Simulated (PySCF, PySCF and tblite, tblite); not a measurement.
# C₆H₁₄O: conformers and averaged spectra, part 2 of 2

PySCF and tblite. Atoms count from 0. Earlier steps stand in the parts before.

### 7 Couplings, conformer 1: B3LYP/6-31G*+pcJ-1

The job: settings as JSON, then the geometry in Å.

```
{"job": {"xc": "B3LYP", "basis": {"default": "6-31G*", "H": "pcJ-1"}, "nuclei": ["H", "F", "P", "Si", "B"], "kind": "j"}, "charge": 0, "multiplicity": 1}
C      1.850095    -1.221393     0.142837
C      1.165805     0.060597    -0.341164
C      2.111117     1.254125    -0.238718
O      0.029046     0.361310     0.450372
C     -1.184276    -0.269608     0.077472
C     -2.039355    -0.374464     1.337061
C     -1.908552     0.529340    -1.010284
H      1.167496    -2.066644     0.088495
H      2.165450    -1.098963     1.175916
H      2.718780    -1.437126    -0.473268
H      0.864648    -0.070883    -1.392602
H      3.003868     1.081351    -0.833241
H      2.393687     1.404076     0.799514
H      1.614120     2.153115    -0.592855
H     -0.976489    -1.282454    -0.302517
H     -2.227659     0.620552     1.730469
H     -1.514661    -0.949851     2.094895
H     -2.986204    -0.857554     1.112414
H     -2.836210     0.033899    -1.283698
H     -2.131537     1.527593    -0.642329
H     -1.288088     0.619925    -1.899241
```

Output:

```text
coarse grid: 16288 points
cycle   1  E = -312.2464442193  dE =  5.017e-01  |g| = 7.391e-01  |ddm| = 3.497e+00
cycle   2  E = -312.1259735370  dE =  1.205e-01  |g| = 1.069e+00  |ddm| = 1.802e+00
cycle   3  E = -312.3672614531  dE = -2.413e-01  |g| = 1.485e-01  |ddm| = 1.242e+00
cycle   4  E = -312.3715936557  dE = -4.332e-03  |g| = 3.562e-02  |ddm| = 1.397e-01
cycle   5  E = -312.3718845748  dE = -2.909e-04  |g| = 4.240e-03  |ddm| = 3.169e-02
cycle   6  E = -312.3718888469  dE = -4.272e-06  |g| = 9.512e-04  |ddm| = 5.801e-03
final grid: 153664 points
cycle   7  E = -312.3167145100  dE = -6.058e-05  |g| = 9.110e-03  |ddm| = 2.909e-02
cycle   8  E = -312.3167044007  dE =  1.011e-05  |g| = 1.124e-02  |ddm| = 1.660e-02
cycle   9  E = -312.3167355523  dE = -3.115e-05  |g| = 1.148e-03  |ddm| = 9.193e-03
cycle  10  E = -312.3167357907  dE = -2.385e-07  |g| = 2.733e-04  |ddm| = 1.244e-03
cycle  11  E = -312.3167358055  dE = -1.477e-08  |g| = 3.637e-05  |ddm| = 2.948e-04
cycle  12  E = -312.3167358058  dE = -2.848e-10  |g| = 1.470e-05  |ddm| = 5.260e-05
converged SCF energy = -312.3167358058

Indirect spin-spin couplings (Hz)
  i      j    bonds     total        FC       PSO       DSO        SD
  7 H    8 H    2    -13.286   -12.883     1.951    -2.354         -
  7 H    9 H    2    -14.021   -13.582     2.053    -2.492         -
  7 H   10 H    3      3.915     3.929     0.114    -0.128         -
  7 H   12 H    4     -0.717    -0.240     1.054    -1.531         -
  7 H   13 H    4      3.011     3.554     1.287    -1.830         -
  7 H   14 H    5      0.384    -0.477    -2.127     2.988         -
  7 H   15 H    6     -0.220     0.026     0.547    -0.793         -
  7 H   16 H    6      0.243     0.018    -0.620     0.845         -
  7 H   19 H    6     -0.208     0.081     0.705    -0.994         -
  8 H    9 H    2    -13.478   -12.998     2.065    -2.545         -
  8 H   10 H    3     11.432    12.327     1.770    -2.664         -
  8 H   11 H    4     -0.356    -0.203     0.339    -0.492         -
  8 H   12 H    4      0.176    -0.261    -0.996     1.433         -
  8 H   13 H    4     -0.659    -0.178     1.093    -1.573         -
  8 H   15 H    6     -0.160    -0.007     0.324    -0.476         -
  8 H   16 H    6      0.190     0.017    -0.485     0.657         -
  8 H   17 H    6     -0.222     0.011     0.529    -0.762         -
  8 H   18 H    6     -0.235     0.075     0.746    -1.056         -
  8 H   19 H    6     -0.300    -0.009     0.701    -0.993         -
  8 H   20 H    6     -0.208     0.081     0.705    -0.994         -
  9 H   10 H    3      1.953     1.931     0.125    -0.103         -
  9 H   11 H    4      1.016     0.645    -0.891     1.262         -
  9 H   12 H    4     -0.397    -0.205     0.415    -0.608         -
  9 H   14 H    5     -0.215    -0.069     0.331    -0.477         -
  9 H   15 H    6     -0.287     0.046     0.794    -1.126         -
  9 H   16 H    6     -0.212     0.013     0.517    -0.742         -
  9 H   17 H    6     -0.175     0.116     0.701    -0.992         -
  9 H   19 H    6     -0.235     0.075     0.746    -1.056         -
 10 H   11 H    3      2.384     2.403     0.166    -0.186         -
 10 H   12 H    3     11.956    12.869     1.783    -2.696         -
 10 H   13 H    3      4.237     4.240     0.094    -0.097         -
 10 H   14 H    4      0.412    -0.099    -1.083     1.594         -
 10 H   15 H    5     -0.292     0.076     0.856    -1.225         -
 10 H   16 H    5     -0.341    -0.003     0.777    -1.115         -
 10 H   17 H    5     -0.417    -0.123     0.719    -1.013         -
 10 H   18 H    5     -0.217    -0.070     0.332    -0.478         -
 10 H   20 H    5      0.384    -0.476    -2.126     2.986         -
 11 H   12 H    2    -13.508   -13.016     2.088    -2.580         -
 11 H   13 H    2    -13.461   -12.961     2.116    -2.616         -
 11 H   14 H    5     -0.417    -0.123     0.719    -1.012         -
 11 H   15 H    6     -0.230     0.045     0.647    -0.923         -
 11 H   16 H    6     -0.237     0.027     0.623    -0.887         -
 11 H   18 H    6     -0.174     0.116     0.701    -0.992         -
 11 H   19 H    6     -0.221     0.011     0.529    -0.762         -
 12 H   13 H    2    -13.668   -13.235     1.999    -2.431         -
 12 H   14 H    5     -0.292     0.076     0.856    -1.224         -
 12 H   17 H    6     -0.230     0.045     0.647    -0.923         -
 12 H   18 H    6     -0.287     0.046     0.794    -1.126         -
 12 H   19 H    6     -0.160    -0.007     0.324    -0.477         -
 12 H   20 H    6     -0.221     0.026     0.547    -0.793         -
 13 H   14 H    5     -0.341    -0.002     0.776    -1.115         -
 13 H   16 H    6     -0.245    -0.008     0.543    -0.780         -
 13 H   17 H    6     -0.237     0.027     0.624    -0.887         -
 13 H   18 H    6     -0.210     0.014     0.517    -0.742         -
 13 H   19 H    6      0.190     0.019    -0.484     0.656         -
 13 H   20 H    6      0.243     0.018    -0.619     0.843         -
 14 H   15 H    3     11.965    12.879     1.783    -2.696         -
 14 H   16 H    3      4.237     4.241     0.094    -0.097         -
 14 H   17 H    3      2.382     2.402     0.168    -0.188         -
 14 H   18 H    3      1.947     1.926     0.127    -0.106         -
 14 H   19 H    3     11.433    12.327     1.770    -2.664         -
 14 H   20 H    3      3.920     3.933     0.113    -0.126         -
 15 H   16 H    2    -13.677   -13.245     1.998    -2.430         -
 15 H   17 H    2    -13.514   -13.022     2.088    -2.579         -
 15 H   18 H    4     -0.397    -0.205     0.415    -0.607         -
 15 H   19 H    4      0.176    -0.261    -0.995     1.432         -
 15 H   20 H    4     -0.717    -0.240     1.054    -1.531         -
 16 H   17 H    2    -13.432   -12.931     2.117    -2.618         -
 16 H   19 H    4     -0.660    -0.179     1.093    -1.573         -
 16 H   20 H    4      3.004     3.546     1.287    -1.829         -
 17 H   18 H    4      1.012     0.642    -0.890     1.260         -
 17 H   19 H    4     -0.355    -0.203     0.340    -0.492         -
 18 H   19 H    2    -13.506   -13.027     2.064    -2.543         -
 18 H   20 H    2    -14.005   -13.565     2.054    -2.494         -
 19 H   20 H    2    -13.282   -12.878     1.951    -2.355         -
```

It took 46 s on 1 thread of Arm Neoverse V2, shared host; peak memory 1.1 GiB.

In short: HOMO -6.69 eV, LUMO 1.25 eV; dipole 1.11 D.

### 8 Couplings, conformer 2: B3LYP/6-31G*+pcJ-1

The job: settings as JSON, then the geometry in Å.

```
{"job": {"xc": "B3LYP", "basis": {"default": "6-31G*", "H": "pcJ-1"}, "nuclei": ["H", "F", "P", "Si", "B"], "kind": "j"}, "charge": 0, "multiplicity": 1}
C     -1.560490    -1.474127     0.222995
C     -1.140392    -0.134084     0.834876
C     -1.890897     1.030649     0.181506
O      0.261491     0.051163     0.853751
C      0.953451     0.121138    -0.388942
C      1.647785     1.479888    -0.496982
C      1.974320    -1.016140    -0.455687
H     -1.365033    -1.498520    -0.846777
H     -2.624031    -1.630494     0.381568
H     -1.012476    -2.284893     0.696648
H     -1.388797    -0.149069     1.903912
H     -2.959147     0.912784     0.341711
H     -1.706094     1.068391    -0.889775
H     -1.571935     1.970833     0.624594
H      0.250607     0.015441    -1.224317
H      2.333989     1.603431     0.336370
H      0.915818     2.282756    -0.462608
H      2.202453     1.547012    -1.429343
H      1.473298    -1.978626    -0.391044
H      2.531012    -0.969226    -1.388097
H      2.666147    -0.931365     0.377880
```

Output:

```text
coarse grid: 16288 points
cycle   1  E = -312.2428525290  dE =  4.976e-01  |g| = 7.358e-01  |ddm| = 3.500e+00
cycle   2  E = -312.1387078858  dE =  1.041e-01  |g| = 1.031e+00  |ddm| = 1.711e+00
cycle   3  E = -312.3624818016  dE = -2.238e-01  |g| = 1.451e-01  |ddm| = 1.158e+00
cycle   4  E = -312.3665855794  dE = -4.104e-03  |g| = 3.524e-02  |ddm| = 1.355e-01
cycle   5  E = -312.3668694401  dE = -2.839e-04  |g| = 5.077e-03  |ddm| = 3.227e-02
cycle   6  E = -312.3668746189  dE = -5.179e-06  |g| = 1.589e-03  |ddm| = 6.421e-03
final grid: 153664 points
cycle   7  E = -312.3118663667  dE = -6.356e-05  |g| = 9.564e-03  |ddm| = 3.274e-02
cycle   8  E = -312.3118536735  dE =  1.269e-05  |g| = 1.205e-02  |ddm| = 1.826e-02
cycle   9  E = -312.3118895681  dE = -3.589e-05  |g| = 1.206e-03  |ddm| = 1.029e-02
cycle  10  E = -312.3118898303  dE = -2.622e-07  |g| = 2.833e-04  |ddm| = 1.255e-03
cycle  11  E = -312.3118898456  dE = -1.528e-08  |g| = 5.815e-05  |ddm| = 3.145e-04
cycle  12  E = -312.3118898463  dE = -7.110e-10  |g| = 2.105e-05  |ddm| = 7.215e-05
converged SCF energy = -312.3118898463

Indirect spin-spin couplings (Hz)
  i      j    bonds     total        FC       PSO       DSO        SD
  7 H    8 H    2    -14.341   -13.930     1.977    -2.388         -
  7 H    9 H    2    -12.716   -12.324     1.911    -2.303         -
  7 H   10 H    3     12.984    13.899     1.775    -2.690         -
  7 H   11 H    4     -0.360    -0.204     0.332    -0.489         -
  7 H   13 H    4     -0.687    -0.218     1.051    -1.520         -
  7 H   14 H    5      0.466    -0.468    -2.289     3.223         -
  7 H   18 H    6      0.498     0.073    -1.059     1.484         -
  7 H   20 H    6     -0.246     0.002     0.548    -0.795         -
  8 H    9 H    2    -14.271   -13.806     2.062    -2.527         -
  8 H   10 H    3      3.305     3.289     0.154    -0.139         -
  8 H   11 H    4      1.064     0.689    -0.897     1.271         -
  8 H   12 H    4     -0.358    -0.204     0.327    -0.480         -
  8 H   14 H    5     -0.328    -0.112     0.472    -0.688         -
  8 H   16 H    6     -0.252     0.002     0.609    -0.863         -
  8 H   19 H    6     -0.240     0.076     0.757    -1.073         -
  8 H   20 H    6     -0.360    -0.022     0.794    -1.132         -
  9 H   10 H    3      3.680     3.704     0.172    -0.196         -
  9 H   12 H    4     -0.684    -0.215     1.052    -1.522         -
  9 H   13 H    4      2.970     3.506     1.275    -1.810         -
  9 H   15 H    6     -0.267    -0.019     0.580    -0.828         -
  9 H   16 H    6     -0.307    -0.003     0.726    -1.030         -
  9 H   17 H    6     -0.273    -0.001     0.661    -0.933         -
  9 H   18 H    6      0.645     0.053    -1.465     2.057         -
 10 H   11 H    3      3.329     3.312     0.152    -0.135         -
 10 H   12 H    3     12.984    13.899     1.775    -2.690         -
 10 H   13 H    3      3.653     3.678     0.174    -0.199         -
 10 H   14 H    4     -1.383    -0.749     1.256    -1.890         -
 10 H   15 H    5     -0.213     0.038     0.559    -0.810         -
 10 H   20 H    5     -0.213     0.038     0.559    -0.810         -
 11 H   12 H    2    -14.344   -13.933     1.978    -2.388         -
 11 H   13 H    2    -14.290   -13.826     2.061    -2.525         -
 11 H   14 H    5     -0.327    -0.110     0.474    -0.691         -
 11 H   15 H    6     -0.360    -0.022     0.793    -1.131         -
 11 H   17 H    6     -0.240     0.076     0.757    -1.073         -
 11 H   18 H    6     -0.252     0.002     0.609    -0.863         -
 12 H   13 H    2    -12.697   -12.303     1.912    -2.306         -
 12 H   14 H    5      0.471    -0.463    -2.288     3.221         -
 12 H   15 H    6     -0.246     0.001     0.548    -0.796         -
 12 H   16 H    6      0.493     0.071    -1.051     1.473         -
 13 H   16 H    6      0.642     0.052    -1.464     2.054         -
 13 H   18 H    6     -0.307    -0.003     0.725    -1.030         -
 13 H   19 H    6     -0.273    -0.001     0.661    -0.933         -
 13 H   20 H    6     -0.267    -0.019     0.580    -0.828         -
 14 H   15 H    3     11.819    12.712     1.738    -2.631         -
 14 H   16 H    3      4.379     4.350     0.018     0.010         -
 14 H   17 H    3      2.163     2.150     0.103    -0.089         -
 14 H   18 H    3      4.372     4.344     0.019     0.009         -
 14 H   19 H    3      2.169     2.155     0.102    -0.088         -
 14 H   20 H    3     11.823    12.716     1.738    -2.631         -
 15 H   16 H    2    -13.573   -13.162     1.962    -2.374         -
 15 H   17 H    2    -13.533   -13.055     2.064    -2.542         -
 15 H   18 H    4     -0.701    -0.225     1.072    -1.548         -
 15 H   19 H    4     -0.360    -0.193     0.372    -0.539         -
 15 H   20 H    4      0.175    -0.252    -0.964     1.392         -
 16 H   17 H    2    -13.451   -12.989     2.059    -2.521         -
 16 H   18 H    4      2.991     3.526     1.272    -1.807         -
 16 H   20 H    4     -0.699    -0.223     1.073    -1.549         -
 17 H   19 H    4      1.135     0.745    -0.942     1.333         -
 17 H   20 H    4     -0.360    -0.194     0.370    -0.536         -
 18 H   19 H    2    -13.442   -12.979     2.059    -2.522         -
 18 H   20 H    2    -13.580   -13.169     1.962    -2.373         -
 19 H   20 H    2    -13.529   -13.051     2.064    -2.542         -
```

Run time: 47 s. Hardware: 1 thread of Arm Neoverse V2, shared host; peak memory 1.1 GiB.

Key values: HOMO -6.62 eV, LUMO 1.21 eV; dipole 1.17 D.

### 9 Boltzmann average: properties at mPW1PW91/pcSseg-1 in chloroform

The job: settings as JSON, then the geometry in Å.

```
{"job": {"study": "conf", "smiles": "CC(C)OC(C)C", "search": {"seed": 5424, "n_embed": 90, "ff_keep": 18, "window": 3.0, "nmax": 7, "temps": [250, 273.15, 298.15, 323.15, 373.15], "t_ref": 298.15, "order": 0.0005}, "level": {"nmr": {"xc": "mPW1PW91", "basis": "pcSseg-1", "solvent": "chloroform"}, "sp": {"xc": "B3LYP", "basis": "def2-SVP", "solvent": "chloroform"}, "j": {"xc": "B3LYP", "basis": {"default": "6-31G*", "H": "pcJ-1"}, "nuclei": ["H", "F", "P", "Si", "B"]}}, "kind": "conf"}, "charge": 0, "multiplicity": 1}
C      1.850095    -1.221393     0.142837
C      1.165805     0.060597    -0.341164
C      2.111117     1.254125    -0.238718
O      0.029046     0.361310     0.450372
C     -1.184276    -0.269608     0.077472
C     -2.039355    -0.374464     1.337061
C     -1.908552     0.529340    -1.010284
H      1.167496    -2.066644     0.088495
H      2.165450    -1.098963     1.175916
H      2.718780    -1.437126    -0.473268
H      0.864648    -0.070883    -1.392602
H      3.003868     1.081351    -0.833241
H      2.393687     1.404076     0.799514
H      1.614120     2.153115    -0.592855
H     -0.976489    -1.282454    -0.302517
H     -2.227659     0.620552     1.730469
H     -1.514661    -0.949851     2.094895
H     -2.986204    -0.857554     1.112414
H     -2.836210     0.033899    -1.283698
H     -2.131537     1.527593    -0.642329
H     -1.288088     0.619925    -1.899241
```

Output:

```text
conformer  sym    E(xTB)   E(DFT)   G(298.15 K)  weight  dipole/D
    1     C2      0.000    0.000    0.000   0.9747    1.469
    2     Cs      0.464    1.856    2.164   0.0253    1.558

mean shielding (ppm) by class
class atoms           250 K   273.15 K   298.15 K   323.15 K   373.15 K
  0 C  0,2,5        161.955    161.954    161.953    161.952    161.949
  1 C  1,4          114.422    114.436    114.453    114.473    114.516
  2 O  3            245.072    245.112    245.164    245.221     245.35
  3 H  7,8,9          30.62      30.62      30.62     30.619     30.619
  4 H  10,14         28.127     28.125     28.123     28.121     28.115
```

The search (ETKDG and KDG, MMFF94s, GFN2-xTB) embedded 90 structures, kept 3 distinct ones after the force field and 2 after xTB; 2 were carried on (window 3.0 kcal/mol at the search's own energies). Energies: B3LYP/def2-SVP in chloroform with D3(BJ).

The conformers at 298 K:

| no. | group | mirror pair | ΔE xTB | ΔE DFT | ΔG | weight (%) | μ (D) | C0–C1–O3–C4 (°) | C1–O3–C4–C5 (°) | A, B, C (GHz) |
| --- | --- | --- | --- | --- | --- | --- | --- | --- | --- | --- |
| 1 | C2 | yes | 0.00 | 0.00 | 0.00 | 97.5 | 1.47 | -85 | 153 | 4.12, 1.54, 1.37 |
| 2 | Cs | no | 0.46 | 1.86 | 2.16 | 2.5 | 1.56 | 64 | 120 | 3.75, 1.85, 1.42 |

Energies in kcal/mol. ΔG holds xTB vibrations and rotation, symmetry numbers and mirror pairs.

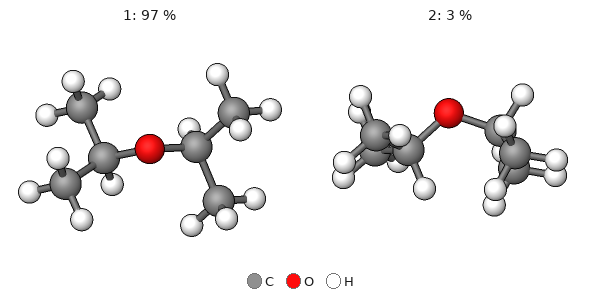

The conformers with their weights.

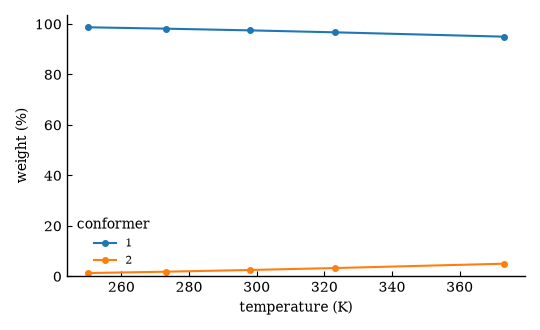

Weights against temperature.

How the weights hang on the way they are made:

| scheme | 1 | 2 | mean μ (D) |
| --- | --- | --- | --- |
| DFT free energy | 97 | 3 | 1.47 |
| DFT energy, symmetry counted | 96 | 4 | 1.47 |
| DFT energy alone | 96 | 4 | 1.47 |
| xTB energy, symmetry counted | 69 | 31 | 1.50 |
| xTB free energy | 79 | 21 | 1.49 |
| lowest conformer only | 100 | 0 | 1.47 |
| equal weights | 50 | 50 | 1.51 |
| conformers found from three starts alone | 100 | 0 | 1.47 |

Shifts against references run at the same level (¹H TMS 31.75, ¹³C TMS 186.7 ppm of shielding), by class of atoms, at 298 K:

| atoms | environment | no. 1 | no. 2 | average | measured |
| --- | --- | --- | --- | --- | --- |
| C1, C4 | sp3 CH bonded to O | 72.3 | 69.8 | 72.3 | 68.5 |
| C0, C2, C5, C6 | methyl carbon | 24.8 | 24.9 | 24.8 | 23.0 |
| H10, H14 | hydrogen on an sp3 CH bonded to O | 3.61 | 3.94 | 3.62 | – |
| H7, H8, H9 and 9 more | hydrogen on a methyl carbon | 1.13 | 1.15 | 1.13 | – |
| O3 | ether oxygen | 245.0 (σ) | 252.5 (σ) | 245.2 (σ) | – |

Measured: solution, not stated per compound (mostly CDCl3 or CCl4); Pretsch, Buehlmann, Badertscher, Structure Determination of Organic Compounds, 4th ed. (2009).

Couplings (Hz, B3LYP/6-31G*+pcJ-1; one pair named for each class), from conformers that hold 100 % of the weight:

| pair | bonds | no. 1 | no. 2 | average |
| --- | --- | --- | --- | --- |
| H7–H8 | 2 | -13.6 | -13.7 | -13.6 |
| H7–H10 | 3 | 6.0 | 6.4 | 6.0 |

Effective distances for nuclear Overhauser effects, ⟨r⁻⁶⟩^(−1/6) over all pairs of two classes (Å): H7···H10 2.76.

### 10 What came out

This closing draws on all 2 parts.

| quantity | value |
| --- | --- |
| conformers | 2; the first in weight is no. 1 (C2), 97 % at 298 K |
| root-mean-square dipole | 1.47 D |
| averaged ¹³C shifts (mPW1PW91/pcSseg-1 in chloroform) | 72.3, 24.8 ppm |
| averaged ¹H shifts (mPW1PW91/pcSseg-1 in chloroform) | 3.62, 1.13 ppm |

In words: Conformer 1 leads with 97 % at 298 K, and its share goes from 99 % at 250 K to 95 % at 373 K. Against 2 measured ¹³C shifts the average misses by 2.8 ppm, the leading conformer alone by 2.8 ppm. Vibration is missing from the shifts, so part of that gap is not the functional's.
